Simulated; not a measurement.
# CaF2 (Fluorite, Fm-3m): lattice thermal conductivity, part 2 of 3

Aim: the lattice thermal conductivity of CaF2 (Fluorite) against temperature, and which phonons carry it.

Experimental results on record:
- thermal conductivity 9.76 W/m/K near room temperature (given in “Predicting the lattice thermal conductivity of solids by solving the Boltzmann transport equation: AFLOW - AAPL an automated, accurate and efficient framework”, 2017, arXiv:1611.05481)

DFT r2SCAN, scalar-relativistic, plane waves, PAW.

So far. Step 2 (A first coarse run): The start is under -1.1 GPa at this level and looks like an insulator or semiconductor on this mesh. Step 4 (Relaxing to small residual forces and stress): The residual pressure is 0.0023 GPa, small enough for phonons. The relaxed cell has a = 5.439 Å (conventional setting).

## Step 6: Third-order constants and the Boltzmann equation

The supercell must be wider than twice the pair cutoff, and the number of displaced cells grows with the pairs inside it, which is where the cost lies.

Contents of input.yaml:

```yaml
crystal:
  lattice:
    - [0.0, 2.7195741635, 2.7195741635]
    - [2.7195741635, 0.0, 2.7195741635]
    - [2.7195741635, 2.7195741635, 0.0]
  atoms:
    - { symbol: Ca, position: [0.0, 0.0, 0.0] }
    - { symbol: F, position: [0.25, 0.25, 0.25] }
    - { symbol: F, position: [0.75, 0.75, 0.75] }
kpoints:
  mp_grid: { grid: [6, 6, 6] }
hamiltonian:
  xc: r2scan
scf:
  occupations: { method: fixed }
output:
  eigenvalues: true
phonons:
  method: fd
  dielectric: true
  qmesh: [6, 6, 6]
  temperatures: { t_max: 1000, t_step: 50 }
  qpath:
    path:
      - [[0.0, 0.0, 0.0], [0.5, 0.0, 0.5], [0.5, 0.25, 0.75], [0.375, 0.375, 0.75], [0.0, 0.0, 0.0], [0.5, 0.5, 0.5], [0.625, 0.25, 0.625], [0.5, 0.25, 0.75], [0.5, 0.5, 0.5], [0.375, 0.375, 0.75]]
      - [[0.625, 0.25, 0.625], [0.5, 0.0, 0.5]]
    npoints: 10
  third_order: { supercell: [3, 3, 3], pair_cutoff: 4.61 }
  lattice_thermal_conductivity:
    qmesh: [19, 19, 19]
    temperatures: [100.0, 150.0, 200.0, 300.0, 400.0, 500.0, 600.0, 800.0]
    isotope_mass_variance: [{ species: Ca, variance: 0.0002976 }, { species: F, variance: 0.0 }]
    solution: relaxation_time
```

On the command line:

```sh
> dft run input.yaml --threads 18 --pin off --max-ram 92160MiB --backend cuda --events-out ev --progress --plain --runs-dir out
```

Numbers of over 12 decimals in the logs are rounded to 6 here.

The program printed:

```text
Warning: phonons: the dynamical matrix that this run interpolates holds no multipole term above the dipole-dipole one, and a site of this crystal is no centre of inversion, so its interpolated transverse optical and acoustic branches and sound speeds can stay off near Gamma, and the density of states and the thermodynamics with them. What a run solves at a wave vector of phonons.qpoints, Gamma apart, where the deck admits one, is free of this, and under fd what a larger phonons.supercell samples
Warning: phonons.dielectric: true without phonons.rigid_motions: the static dielectric tensor ε⁰ will be withheld (ε∞, Z* and the rows of modes are given); for a crystal or a slab, whose only rigid motions are the translations, set phonons.rigid_motions: translations
[...]
Crystal: 18 atoms, lattice volume = 241.370 Å³
Basis set: ecut = 500 eV, 6073 PW (Γ), FFT grids on a1, −a1+a2+a3, −a1+a3, exchange–correlation on 240×576×400 points (512 copies of the dense FFT grid, shifted against one another)
Bands: 90, of which v1, the nominal top of the filled ones, is band 72 counted from 1 (71 counted from 0)
Symmetry: 24 space group operations
k-points: 16 of 36
[...]
SCF iter   1: F=—  HF=-20688.718223 eV  |F-HF|=—  |Δ(HF+E_count)|=         —  Δρ=2.16e-8  dr2=8.07e-13  dr2_τ=1.04e-13  ethr=1.00e-12  ⟨swp⟩=3.0  Hψ=3602  notcnv=0
[...]
SCF iter   2: F=-20688.718223 eV  HF=-20688.718223 eV  |F-HF|=1.09e-11  |Δ(HF+E_count)|=  7.28e-12  Δρ=6.45e-9  dr2=6.71e-14  dr2_τ=2.80e-14  ethr=1.00e-12  ⟨swp⟩=3.0  Hψ=2860  notcnv=0
SCF 1 converged in 2 iterations: F = -20688.718223 eV  dr2 = 6.71e-14
[...]
SCF 2 converged in 2 iterations: F = -20688.718223 eV  dr2 = 2.40e-14
[...]
Crystal: 3 atoms, lattice volume = 40.228 Å³
Basis set: ecut = 500 eV, 965 PW (Γ), exchange–correlation on 120×120×120 points (64 copies of the dense FFT grid, shifted against one another)
Bands: 16, of which v1, the nominal top of the filled ones, is band 12 counted from 1 (11 counted from 0)
Symmetry: 48 space group operations
k-points: 30 of 216 (irreducible under 8 space group operations, time reversal used)
[...]
SCF 3 converged in 3 iterations: F = -3448.119697 eV  dr2 = 2.49e-11
[...]
SCF 10 converged in 2 iterations: F = -20688.718223 eV  dr2 = 8.04e-14
[...]
SCF 17 converged in 7 iterations: F = -20688.718206 eV  dr2 = 5.52e-12
[...]
SCF 24 converged in 8 iterations: F = -20688.718204 eV  dr2 = 7.74e-13
[...]
SCF 31 converged in 8 iterations: F = -20688.718205 eV  dr2 = 8.48e-13
[...]
SCF 38 converged in 8 iterations: F = -20688.718205 eV  dr2 = 8.05e-13
[...]
SCF 45 converged in 7 iterations: F = -20688.718205 eV  dr2 = 6.20e-12
[...]
SCF 52 converged in 4 iterations: F = -20688.718206 eV  dr2 = 2.55e-12
[...]
SCF 59 converged in 4 iterations: F = -20688.718205 eV  dr2 = 3.05e-12
[...]
SCF 66 converged in 8 iterations: F = -93099.225353 eV  dr2 = 1.89e-10
[...]
SCF 73 converged in 8 iterations: F = -93099.225512 eV  dr2 = 1.59e-10
[...]
SCF 80 converged in 8 iterations: F = -93099.224827 eV  dr2 = 1.05e-10
[...]
SCF 87 converged in 8 iterations: F = -93099.225510 eV  dr2 = 1.59e-10
[...]
SCF 94 converged in 8 iterations: F = -93099.224201 eV  dr2 = 1.16e-10
[...]
SCF 101 converged in 8 iterations: F = -93099.225658 eV  dr2 = 1.46e-10
[...]
SCF 108 converged in 8 iterations: F = -93099.221832 eV  dr2 = 5.45e-10
[...]
SCF 115 converged in 8 iterations: F = -93099.227114 eV  dr2 = 2.61e-10
[...]
SCF 122 converged in 8 iterations: F = -93099.226877 eV  dr2 = 2.60e-10
[...]
SCF 129 converged in 8 iterations: F = -93099.226962 eV  dr2 = 2.92e-10
[...]
SCF 136 converged in 8 iterations: F = -93099.225626 eV  dr2 = 1.49e-10
[...]
SCF 143 converged in 8 iterations: F = -93099.226878 eV  dr2 = 2.53e-10
[...]
SCF 150 converged in 8 iterations: F = -93099.226877 eV  dr2 = 2.60e-10
[...]
SCF 157 converged in 8 iterations: F = -93099.225658 eV  dr2 = 1.47e-10
[...]
SCF 164 converged in 8 iterations: F = -93099.226934 eV  dr2 = 2.75e-10
[...]
symmetry images taken by strict's conditions (phonons.symmetry_images: auto; settled by no image being taken that strict refuses)
  supercell 10 (6 cells, vectors [1, 0, 0], [0, 1, 0], [0, 0, 6] in multiples of the cell's): 3 displaced members by 0.0025 Å; free energy -20688.718223 eV; taken off its force constants: by the sum rule 1.0e-4, by the symmetrisation 1.1e-4 eV/Å²; Γ matrix within 1.9e-5 eV/Å² of supercell 1's
[...]
q = [0.0000, 0.0000, 0.0000] (star 1, supercell 1; hermiticity 4.57e-17, symmetrization 7.17e-6): -0.00 -0.00 0.00 262.14 262.14 262.14 327.90 327.90 327.90
[...]
joined force constants: q→R imaginary residual 1.03e-18
  density of states and harmonic sums: on the 24×24×24 q-mesh, interpolated from the force constants of a 6×6×6 supercell (with the dipole–dipole term)
  largest difference from the sums on the solved wave vectors: F 3.72e-3 eV, S 4.91e-6 and C_V 1.17e-6 eV/K
  zero-point energy: 0.144472 eV/cell   skipped modes (ω ≤ 0): 3   left out of the sums: 2.41e-5 of the cell's modes: C_V's classical limit lies that fraction below 3 k_B per atom; for a crystal, a wire or a layer, F and S can be off by more, and a phonons.interpolated_qmesh denser along its periods is the remedy for the sampling
--- Third-order force constants: 105 member SCFs in a 3×3×3 supercell (pair cutoff 4.610 Å, amplitude 0.03 Å, SCF threshold 1.00e-9 eV, Σ member SCF iterations 840) ---
[...]
sum-rule residual: 3.424e-1 → 1.428e-14 eV/Å³; symmetrization residual: 4.711e-3 eV/Å³; largest sum-rule correction relative to its orbit: 2.341e-1, on the orbit of the block of home site 0 with site 2 of cell (-2, -1, 0) and site 2 of cell (-2, -1, 0), whose norm before the correction was 4.312e-1 eV/Å³
--- Lattice thermal conductivity: 19×19×19 mesh (220 irreducible points), tetrahedron method ---
  three-phonon and isotope scattering only; four-phonon, boundary and, in a metal, phonon-electron scattering are left out
  each conductivity is what the modes' populations carry and what the coherences between them add
  conductivity (a third of the tensor's trace), W/(m K), in the relaxation-time approximation:
       T (K)   relaxation time
      100.00           44.3145
      150.00           25.2152
      200.00           18.2628
      300.00           12.1110
      400.00            9.1884
      500.00            7.4614
      600.00            6.3180
      800.00            4.8962
```

Elapsed: 9.1 min, on 1 × NVIDIA GB200 with 18 threads of Arm Neoverse V2, shared host; peak memory 2.2 GiB.

Numbers from this step:

| Item | Value |
| --- | --- |
| lowest frequency on the path | 0 cm⁻¹ |
| zero-point energy | 0.1445 eV/cell |
| point group | m-3m |
| highest frequency | 475.5 cm⁻¹ |
| mean sound speed | 4.095 km/s |
| Debye temperature elastic | 513 K |
| Debye temperature from the second moment | 506 K |
| κ at 300 K (relaxation time) | 12.11 W/m/K |
| dipole term | run |
| mean free path at half of κ | 8.62 nm |
| share of κ above the three lowest branches | 0.279 |
| third-order blocks | 2139 |
| periodic aliases dropped | 324 |
| largest relative sum-rule correction | 0.2341 |
| displaced cells, third order | 105 |

LO-TO term included. The phonon branches at the labelled points (cm⁻¹):

| point | branch 1 | branch 2 | branch 3 | branch 4 | branch 5 | branch 6 | branch 7 | branch 8 | branch 9 |
| --- | --- | --- | --- | --- | --- | --- | --- | --- | --- |
| Γ | 0 | 0 | 0 | 262 | 262 | 328 | 328 | 328 | 476 |
| X | 143 | 185 | 185 | 194 | 194 | 324 | 339 | 339 | 396 |
| W | 162 | 169 | 201 | 260 | 260 | 280 | 280 | 355 | 379 |
| K | 154 | 183 | 213 | 214 | 241 | 292 | 326 | 335 | 384 |
| Γ | 0 | 0 | 0 | 262 | 262 | 328 | 328 | 328 | 476 |
| L | 145 | 145 | 260 | 282 | 282 | 286 | 286 | 338 | 352 |
| U | 154 | 183 | 213 | 214 | 241 | 292 | 326 | 335 | 384 |
| W | 162 | 169 | 201 | 260 | 260 | 280 | 280 | 355 | 379 |
| L | 145 | 145 | 260 | 282 | 282 | 286 | 286 | 338 | 352 |
| K | 154 | 183 | 213 | 214 | 241 | 292 | 326 | 335 | 384 |
| jump to U | 154 | 183 | 213 | 214 | 241 | 292 | 326 | 335 | 384 |
| X | 143 | 185 | 185 | 194 | 194 | 324 | 339 | 339 | 396 |

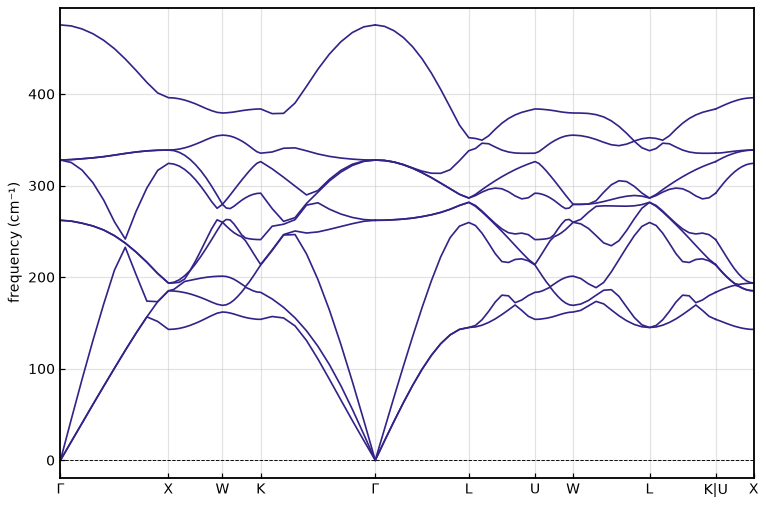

Phonon branches along the path.

Table of lattice thermal conductivity, RTA xx by temperature:

| temperature (K) | lattice thermal conductivity, RTA xx (W/m/K) |
| --- | --- |
| 100 | 44.3 |
| 150 | 25.2 |
| 200 | 18.3 |
| 300 | 12.1 |
| 400 | 9.19 |
| 500 | 7.46 |
| 600 | 6.32 |
| 800 | 4.90 |

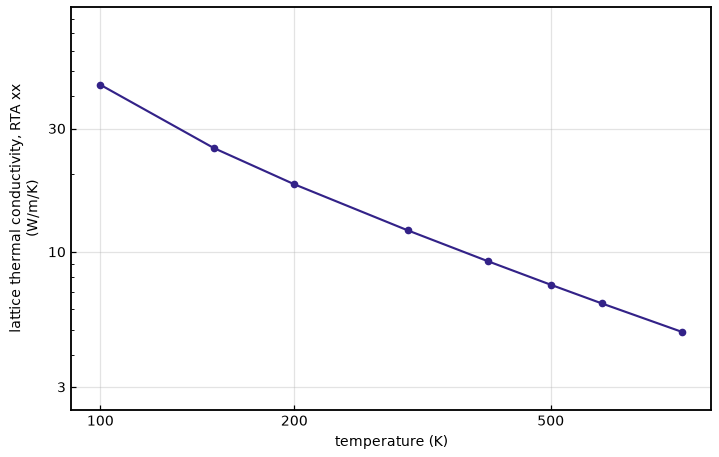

Lattice thermal conductivity, RTA xx, plotted against temperature.

The modes has structure finer than the step of the table below, so its rows give means over 25 cm⁻¹, whole bins alone (the curve runs from -10 to 498 cm⁻¹). Peaks (cm⁻¹: height): Ca 159.5: 0.0159, 249.0: 0.0209, 287.4: 0.0180; F 162.7: 0.0230, 335.4: 0.0516, 380.2: 0.0213.

Phonopy on the run's constants, 19x19x19 mesh, Gaussian sigma 3.6 cm⁻¹. The modes by wavenumber; means over each step; values in 1/cm⁻¹/cell:

| wavenumber (cm⁻¹) | Ca | F |
| --- | --- | --- |
| 25 | 2.1e-4 | 1.9e-4 |
| 50 | 8.4e-4 | 7.7e-4 |
| 75 | 0.00183 | 0.00167 |
| 100 | 0.00371 | 0.00323 |
| 125 | 0.00706 | 0.00562 |
| 150 | 0.0144 | 0.0156 |
| 175 | 0.0132 | 0.0189 |
| 200 | 0.00734 | 0.0113 |
| 225 | 0.0135 | 0.0180 |
| 250 | 0.0193 | 0.0252 |
| 275 | 0.0159 | 0.0258 |
| 300 | 0.00972 | 0.0257 |
| 325 | 0.00207 | 0.0376 |
| 350 | 0.00138 | 0.0209 |
| 375 | 0.00166 | 0.0125 |
| 400 | 0.00279 | 0.00997 |
| 425 | 0.00259 | 0.00425 |
| 450 | 0.00188 | 0.00234 |
| 475 | 4.8e-4 | 5.3e-4 |

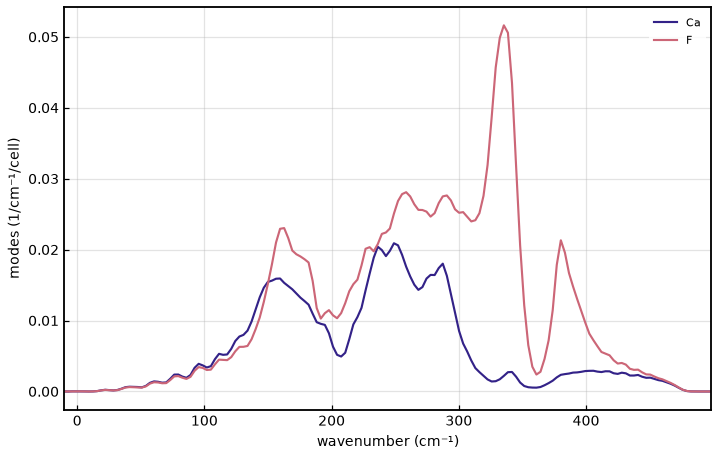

Modes against wavenumber.

Distinct triplets, nearest first. Third order norms, by row:

| sites | side 1 (Å) | side 2 (Å) | side 3 (Å) | norm of the 27 components (eV/Å³) |
| --- | --- | --- | --- | --- |
| Ca-Ca-Ca | 0 | 0 | 0 | 0 |
| F-F-F | 0 | 0 | 0 | 30.21 |
| Ca-F-F | 0 | 2.36 | 2.36 | 14.09 |
| Ca-F-Ca | 0 | 2.36 | 2.36 | 14.4 |
| Ca-F-F | 2.36 | 2.36 | 2.72 | 0.345 |
| F-F-F | 0 | 2.72 | 2.72 | 3.906 |
| Ca-F-F | 2.36 | 2.36 | 3.85 | 0.381 |
| Ca-F-Ca | 2.36 | 2.36 | 3.85 | 0.555 |
| F-F-F | 2.72 | 2.72 | 3.85 | 0.087 |
| Ca-Ca-Ca | 0 | 3.85 | 3.85 | 1.798 |
| Ca-Ca-Ca | 3.85 | 3.85 | 3.85 | 0.127 |
| F-F-F | 0 | 3.85 | 3.85 | 0.447 |
| F-F-F | 3.85 | 3.85 | 3.85 | 0.009 |
| F-F-F | 3.85 | 3.85 | 3.85 | 0.033 |
| Ca-F-F | 2.36 | 2.72 | 4.51 | 0.223 |
| Ca-F-F | 2.36 | 3.85 | 4.51 | 0.071 |
| Ca-F-Ca | 2.36 | 3.85 | 4.51 | 0.142 |
| Ca-F-F | 0 | 4.51 | 4.51 | 0.395 |
| Ca-F-F | 3.85 | 4.51 | 4.51 | 0.018 |
| Ca-F-F | 3.85 | 4.51 | 4.51 | 0.012 |
| Ca-F-F | 2.72 | 4.51 | 4.51 | 0.037 |
| Ca-F-Ca | 3.85 | 4.51 | 4.51 | 0.043 |
| Ca-F-Ca | 3.85 | 4.51 | 4.51 | 0.017 |
| Ca-F-Ca | 0 | 4.51 | 4.51 | 0.397 |

Born charge (rows field, columns displacement) (e), principal values of the symmetric part by kind of site:

| atom | atoms with these values | low | middle | high | mean |
| --- | --- | --- | --- | --- | --- |
| Ca1 | 1 | 2.35 | 2.35 | 2.35 | 2.35 |
| F2 | 2 | -1.17 | -1.17 | -1.17 | -1.17 |

In full for Ca1:

```
2.35 0.00 0.00
0.00 2.35 0.00
0.00 0.00 2.35
```

RTA, 300 K. Kappa by branch, by row:

| branch (by rank) | mean frequency (THz) | mean rms speed (km/s) | median lifetime (ps) | share of kappa |
| --- | --- | --- | --- | --- |
| 1 | 4.19 | 2.26 | 1.51 | 0.149 |
| 2 | 4.57 | 2.62 | 2.19 | 0.28 |
| 3 | 6.07 | 3.41 | 1.66 | 0.292 |
| 4 | 7.28 | 1.78 | 1.6 | 0.056 |
| 5 | 7.67 | 2.33 | 1.57 | 0.09 |
| 6 | 8.59 | 2.21 | 1.31 | 0.075 |
| 7 | 9.34 | 1.93 | 0.994 | 0.039 |
| 8 | 10.12 | 0.94 | 0.876 | 0.008 |
| 9 | 12.04 | 2.14 | 0.269 | 0.011 |

Table of spectral kappa at 300 K, relaxation time (W/m/K/THz) by frequency; read off at these points:

| frequency (THz) | spectral kappa at 300 K, relaxation time (W/m/K/THz) |
| --- | --- |
| 0.25 | 0 |
| 1.25 | 2.02 |
| 2.25 | 1.34 |
| 3.25 | 1.03 |
| 3.75 | 1.44 |
| 4.75 | 1.44 |
| 5.75 | 1.23 |
| 6.75 | 1.09 |
| 7.75 | 1.34 |
| 8.25 | 1.42 |
| 8.75 | 0.923 |
| 9.75 | 0.223 |
| 11.25 | 0.0619 |
| 12.25 | 0.0386 |
| 13.25 | 0.0137 |
| 14.25 | 2.5e-4 |

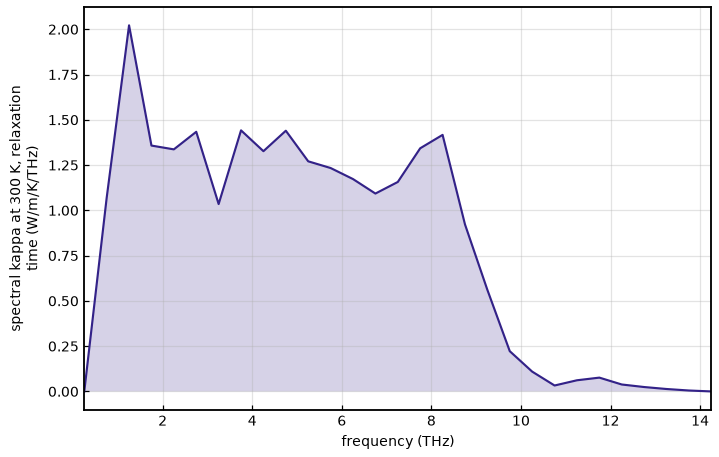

Spectral kappa at 300 K, relaxation time (W/m/K/THz) against frequency.

Relaxation-time solution. The share of κ carried by shorter paths by mean free path:

| mean free path (nm) | 100 K | 300 K | 800 K |
| --- | --- | --- | --- |
| 0.316 | 0 | 0 | 0.013 |
| 0.464 | 0 | 0.002 | 0.024 |
| 1 | 0 | 0.014 | 0.107 |
| 1.47 | 0.001 | 0.024 | 0.25 |
| 3.16 | 0.002 | 0.129 | 0.538 |
| 4.64 | 0.005 | 0.285 | 0.645 |
| 6.81 | 0.012 | 0.414 | 0.717 |
| 14.7 | 0.059 | 0.637 | 0.819 |
| 21.5 | 0.127 | 0.706 | 0.854 |
| 46.4 | 0.325 | 0.803 | 0.907 |
| 68.1 | 0.408 | 0.84 | 0.93 |
| 147 | 0.566 | 0.914 | 1 |
| 215 | 0.626 | 0.922 | 1 |
| 316 | 0.679 | 0.963 | 1 |
| 681 | 0.785 | 1 | 1 |
| 1000 | 0.839 | 1 | 1 |
| 2150 | 0.882 | 1 | 1 |
| 3160 | 1 | 1 | 1 |

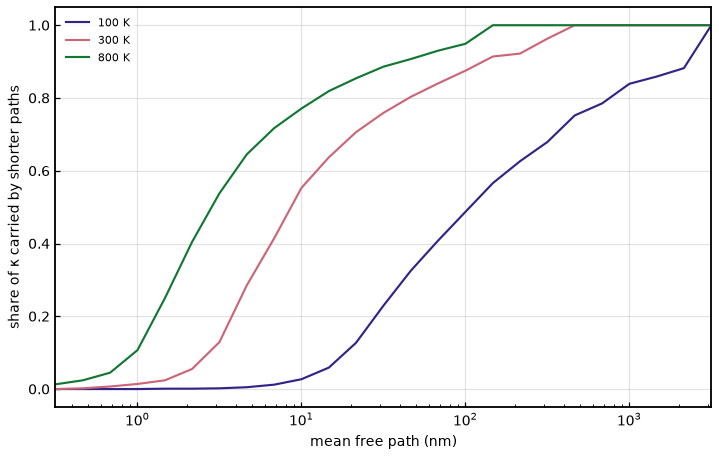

Share of κ carried by shorter paths, plotted against mean free path.

(Part 2 of 3 ends here.)

[Logs are printed without paths, hosts, clocks, repeated set-up lines and the standing remarks that a program may print on its own settings, such as how far it seeks lower states.]

[Hosts, paths, dates, database ids (printed as entryN), source tags and the programs' standing remarks are cut or masked in the printed files.]

[A step with changed settings may run another functional than the one named; its input shows which.]
